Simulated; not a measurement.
# BH3+ (doublet): from Hartree-Fock to the top rungs, aug-cc-pVDZ

How much of the correlation energy of BH3+ (doublet) does each wave-function method recover here?

Program: an electronic-structure code, Gaussian basis. Level of theory: aug-cc-pVDZ, core rule «outside noble gas», up to 1 orbitals frozen. These are calculated values, not measurements.

The runs, in order: UHF; CCSD(T) on ROHF; CCSD(T) on UHF; BCCD(T) on ROHF; CISD; CCSDT(Q) on ROHF; CCSDT(Q) on UHF; CASSCF and MRCISD+Q, 5 electrons in 7 orbitals; CASSCF and NEVPT2, 5 electrons in 7 orbitals; Full CI.

16 further runs of the same task are left out: 2 for a known fault of the program, 4 that didn't finish, 10 set aside as unsound or not needed.

### 1 The geometry

The geometry is a PBE0/def2-TZVP stationary point (not a proven minimum).

4 atoms, charge 1, spin multiplicity 2.

Atoms are counted from 1 here; the program's logs count them from 0.

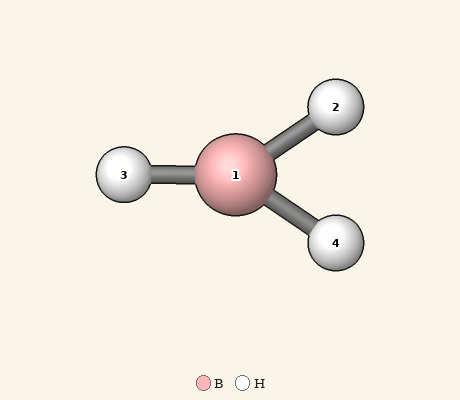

The structure; boron pink, hydrogen white; atoms are numbered from 1 in the order of the file.

Coordinates:

```xyz
4
charge 1, multiplicity 2
B     0.0000    0.0000    0.0681
H     0.0000    0.7178   -0.9866
H     0.0000    0.0000    1.2424
H     0.0000   -0.7178   -0.9866
```

In the tables R marks a restricted open-shell determinant and U an unrestricted one; 'valence' is the active space of 5 electrons in 7 orbitals; energies count from the table's Hartree-Fock row.

### 2 UHF

The input, in.yaml:

```yaml
crystal:
  periodic: [false, false, false]
  atoms:
    - {symbol: B, position_ang: [0.000000, 0.000000, 0.068140]}
    - {symbol: H, position_ang: [0.000000, 0.717784, -0.986606]}
    - {symbol: H, position_ang: [0.000000, 0.000000, 1.242354]}
    - {symbol: H, position_ang: [0.000000, -0.717784, -0.986606]}
basis:
  gaussian: {orbitals: aug-cc-pVDZ}
total_charge: 1
magnetization: {spin_polarized: true, initial_magnetization: 1}
hamiltonian: {xc: hf}
output: {orbitals: {seedname: orbitals}}
```

Launch:

```bash
> dft run in.yaml --threads 1 --pin off --events-out ev --progress --plain --max-ram 2393MiB
```

The log of the run:

```text
Functional definition: HF
  name "HF"
  cite "Fock, Z. Phys. 61, 126 (1930) doi:10.1007/BF01340294"
  parent pbe
  exchange = exact_x
  correlation = 0
492 factors; their error is unknown
mean field evaluation 1: about -706.4330 eV, gradient 7.6e0 eV
mean field evaluation 2: about -706.9192 eV, gradient 2.1e0 eV
mean field evaluation 4: about -706.9697 eV, gradient 1.7e-1 eV
mean field evaluation 8: about -706.9764 eV, gradient 7.4e-5 eV
mean field -706.97640560 eV, -25.9809036999 hartree, gradient 1.7e-5 eV, S^2 0.759941; 0 other end points of the search recorded, 0 dependent functions left out
reference -706.97640560 eV, -25.9809036999 hartree; 4, 3 occupied and 46, 47 virtual orbitals, 492 factors
Total energy: -706.97640560 eV, -25.9809036999 hartree
```

Wall time 0.12 s (1 thread of Intel Xeon Platinum 8488C, shared host).

From the report: ⟨S²⟩ of the determinant 0.760 (pure doublet: 0.75).

### 3 CCSD(T) on ROHF

Changes to in.yaml since step 2:

```diff
@@ -10,4 +10,4 @@
 total_charge: 1
-magnetization: {spin_polarized: true, initial_magnetization: 1}
-hamiltonian: {xc: hf}
-output: {orbitals: {seedname: orbitals}}
+magnetization: {spin_polarized: false, initial_magnetization: 1}
+correlation: {method: ccsd_t, electrons: outside_noble_gas}
+output: {forces: true}
```

The command is unchanged.

The log of the run (excerpt; [...] marks lines left out):

```text
Functional definition: HF
  name "HF"
  cite "Fock, Z. Phys. 61, 126 (1930) doi:10.1007/BF01340294"
  parent pbe
[...]
480 factors; integrals over basis functions are off by at most 1.4e-3 eV
[...]
mean field -706.85886999 eV, -25.9765843461 hartree, gradient 1.5e-6 eV, S^2 0.750000; 0 other end points of the search recorded, 0 dependent functions left out
1 core orbitals not correlated: weight in the atoms' cores, before any rotation towards them, 1.000 or more for the frozen orbitals, at most 0.000 for the correlated occupied ones
reference -706.85886999 eV, -25.9765843461 hartree; 3, 2 occupied and 46, 47 virtual orbitals, 480 factors
second order -1.96293105 eV of doubles, -0.07276005 eV of singles
cycle   1  -2.44944315 eV  change   -4.1e-1 eV  update   4.3e-2
[...]
cycle  10  -2.60371401 eV  change   -1.5e-6 eV  update   8.1e-7
perturbative correction -0.03946294 eV, -0.0014502364 hartree
[...]
Total energy: -709.50204694 eV, -26.0737193073 hartree
Atom 0 at     0.000000     0.000000     0.068140 Å, force     0.000000     0.000000    -0.018747 eV/Å
Atom 1 at     0.000000     0.717784    -0.986606 Å, force    -0.000000     0.115011    -0.144830 eV/Å
Atom 2 at     0.000000     0.000000     1.242354 Å, force     0.000000    -0.000000     0.308407 eV/Å
Atom 3 at     0.000000    -0.717784    -0.986606 Å, force     0.000000    -0.115011    -0.144830 eV/Å
Dipole moment:    -0.000000    -0.000000    -0.226561 e Å
```

Run time: 2.1 s. Hardware: 1 thread of Intel Xeon Platinum 8488C, shared host.

From the report: correlation -2.6432 eV; T1 0.017; largest double amplitude 0.04.

### 4 CCSD(T) on UHF

Changes to in.yaml since step 3:

```diff
@@ -10,3 +10,3 @@
 total_charge: 1
-magnetization: {spin_polarized: false, initial_magnetization: 1}
+magnetization: {spin_polarized: true, initial_magnetization: 1}
 correlation: {method: ccsd_t, electrons: outside_noble_gas}
```

Same command.

The log of the run (excerpt; [...] marks lines left out):

```text
Functional definition: HF
  name "HF"
  cite "Fock, Z. Phys. 61, 126 (1930) doi:10.1007/BF01340294"
  parent pbe
[...]
480 factors; integrals over basis functions are off by at most 1.4e-3 eV
[...]
mean field -706.97640661 eV, -25.9809037371 hartree, gradient 2.8e-6 eV, S^2 0.759941; 0 other end points of the search recorded, 0 dependent functions left out
1 core orbitals not correlated: weight in the atoms' cores, before any rotation towards them, 1.000 or more for the frozen orbitals, at most 0.000 for the correlated occupied ones
reference -706.97640661 eV, -25.9809037371 hartree; 3, 2 occupied and 46, 47 virtual orbitals, 480 factors
second order -1.91087192 eV of doubles, -0.00000000 eV of singles
cycle   1  -2.32013497 eV  change   -4.1e-1 eV  update   4.5e-2
[...]
cycle  10  -2.48850240 eV  change   -2.0e-6 eV  update   9.0e-7
perturbative correction -0.03729131 eV, -0.0013704302 hartree
[...]
Total energy: -709.50220031 eV, -26.0737249437 hartree
Atom 0 at     0.000000     0.000000     0.068140 Å, force     0.000000    -0.000000    -0.018790 eV/Å
Atom 1 at     0.000000     0.717784    -0.986606 Å, force     0.000000     0.114715    -0.144697 eV/Å
Atom 2 at     0.000000     0.000000     1.242354 Å, force    -0.000000     0.000000     0.308183 eV/Å
Atom 3 at     0.000000    -0.717784    -0.986606 Å, force    -0.000000    -0.114715    -0.144697 eV/Å
Dipole moment:    -0.000000    -0.000000    -0.226607 e Å
```

Run time: 2.1 s. Hardware: 1 thread of Intel Xeon Platinum 8488C, shared host.

From the report: ⟨S²⟩ of the determinant 0.760 (pure doublet: 0.75); correlation -2.5258 eV; T1 0.010; largest double amplitude 0.04.

### 5 BCCD(T) on ROHF

Changes to in.yaml since step 4:

```diff
@@ -10,4 +10,3 @@
 total_charge: 1
-magnetization: {spin_polarized: true, initial_magnetization: 1}
-correlation: {method: ccsd_t, electrons: outside_noble_gas}
-output: {forces: true}
+magnetization: {spin_polarized: false, initial_magnetization: 1}
+correlation: {method: bccd_t, electrons: outside_noble_gas}
```

Launched as before.

The log of the run (excerpt; [...] marks lines left out):

```text
Functional definition: HF
  name "HF"
  cite "Fock, Z. Phys. 61, 126 (1930) doi:10.1007/BF01340294"
  parent pbe
[...]
480 factors; integrals over basis functions are off by at most 1.4e-3 eV
[...]
mean field -706.85886999 eV, -25.9765843461 hartree, gradient 1.5e-6 eV, S^2 0.750000; 0 other end points of the search recorded, 0 dependent functions left out
1 core orbitals not correlated: weight in the atoms' cores, before any rotation towards them, 1.000 or more for the frozen orbitals, at most 0.000 for the correlated occupied ones
reference -706.85886999 eV, -25.9765843461 hartree; 3, 2 occupied and 46, 47 virtual orbitals, 480 factors
second order -1.96293105 eV of doubles, -0.07276005 eV of singles
cycle   1  -2.45502462 eV  change   -4.2e-1 eV  update   4.3e-2
[...]
cycle   9  -2.60463084 eV  change   -1.2e-7 eV  update   3.6e-6
perturbative correction -0.03854563 eV, -0.0014165257 hartree
Total energy: -709.50204646 eV, -26.0737192895 hartree
```

It took 1.1 s on 1 thread of Intel Xeon Platinum 8488C, shared host.

From the report: correlation -2.6432 eV; largest double amplitude 0.04.

### 6 CISD

Changes to in.yaml since step 5:

```diff
@@ -11,2 +11,2 @@
 magnetization: {spin_polarized: false, initial_magnetization: 1}
-correlation: {method: bccd_t, electrons: outside_noble_gas}
+correlation: {active_space: {ras: {orbitals: [2, 1, 46], electrons: 5, max_holes: 2, max_particles: 2}, fixed_orbitals: true}}
```

Same command.

The log of the run:

```text
Functional definition: HF
  name "HF"
  cite "Fock, Z. Phys. 61, 126 (1930) doi:10.1007/BF01340294"
  parent pbe
  exchange = exact_x
  correlation = 0
480 factors; integrals over basis functions are off by at most 1.4e-3 eV
mean field evaluation 1: about -706.4161 eV, gradient 9.3e0 eV
mean field evaluation 2: about -706.4147 eV, gradient 9.3e0 eV
mean field evaluation 4: about -706.8581 eV, gradient 3.2e-1 eV
mean field evaluation 8: about -706.8589 eV, gradient 4.1e-5 eV
mean field -706.85886999 eV, -25.9765843461 hartree, gradient 1.5e-6 eV, S^2 0.750000; 0 other end points of the search recorded, 0 dependent functions left out
reference -706.85886999 eV, -25.9765843461 hartree; 4, 3 occupied and 46, 47 virtual orbitals, 480 factors
state -709.41242304 eV, -26.0704256896 hartree
Total energy: -709.41242304 eV, -26.0704256896 hartree
```

Wall time 0.87 s (1 thread of Intel Xeon Platinum 8488C, shared host).

From the report: 7,165 determinants.

### 7 CCSDT(Q) on ROHF

Changes to in.yaml since step 6:

```diff
@@ -11,2 +11,2 @@
 magnetization: {spin_polarized: false, initial_magnetization: 1}
-correlation: {active_space: {ras: {orbitals: [2, 1, 46], electrons: 5, max_holes: 2, max_particles: 2}, fixed_orbitals: true}}
+correlation: {method: ccsdt_q, electrons: outside_noble_gas}
```

Launched as before.

The log of the run (excerpt; [...] marks lines left out):

```text
Functional definition: HF
  name "HF"
  cite "Fock, Z. Phys. 61, 126 (1930) doi:10.1007/BF01340294"
  parent pbe
[...]
806 factors; integrals over basis functions are off by at most 1.9e-7 eV
[...]
mean field -706.85887059 eV, -25.9765843679 hartree, gradient 1.5e-6 eV, S^2 0.750000; 0 other end points of the search recorded, 0 dependent functions left out
1 core orbitals not correlated: weight in the atoms' cores, before any rotation towards them, 1.000 or more for the frozen orbitals, at most 0.000 for the correlated occupied ones
reference -706.85887059 eV, -25.9765843679 hartree; 3, 2 occupied and 46, 47 virtual orbitals, 806 factors
second order -1.96293564 eV of doubles, -0.07276011 eV of singles
cycle   1  -2.44943778 eV  change   -4.1e-1 eV  update   4.6e-2
[...]
cycle  12  -2.65473761 eV  change   -5.4e-8 eV  update   3.4e-7
perturbative correction -0.00056673 eV, -0.0000208268 hartree
Total energy: -709.51417492 eV, -26.0741650024 hartree
```

Wall time 9.5 s (1 thread of Intel Xeon Platinum 8488C, shared host); peak memory 0.31 GiB.

From the report: correlation -2.6553 eV; T1 0.017; largest double amplitude 0.05.

[end of part 1 of 2]
